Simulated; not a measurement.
# Relaxation around P on the Ge site in Ge₃N₄

P on the Ge site in Ge₃N₄, a crystal with space group P6₃/m: charge state −1, in a supercell of 56 atoms. The atoms were relaxed with PBEsol.

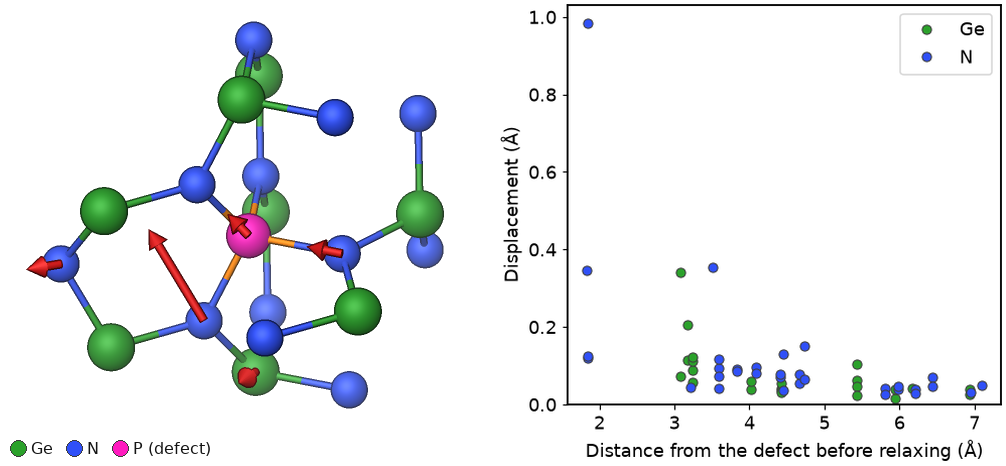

Left: the surroundings of the defect before relaxing, with arrows 2 times as long as the displacements. Right: how far each other atom moves.

The nearest neighbours of the P atom are four N. Their distance from it shrinks from 1.84 to 1.66 Å on average. They don't all do so alike: afterwards they lie between 1.55 and 1.73 Å away. Most of their motion is sideways: the closest two of them approach each other from 2.91 to 2.53 Å. P itself leaves the site's centre by 0.29 Å. The largest displacement of another atom is 0.98 Å; beyond 4.0 Å, half the shortest distance between a defect and its periodic image, no atom moves by more than 0.16 Å.

The run (relaxation of atoms, PBEsol, Ge23PN32, 56 atoms, charge -1, k-mesh 1×1×1, cutoff 420 eV) took 3.7 min on 4 threads of Arm Neoverse V2, shared host.
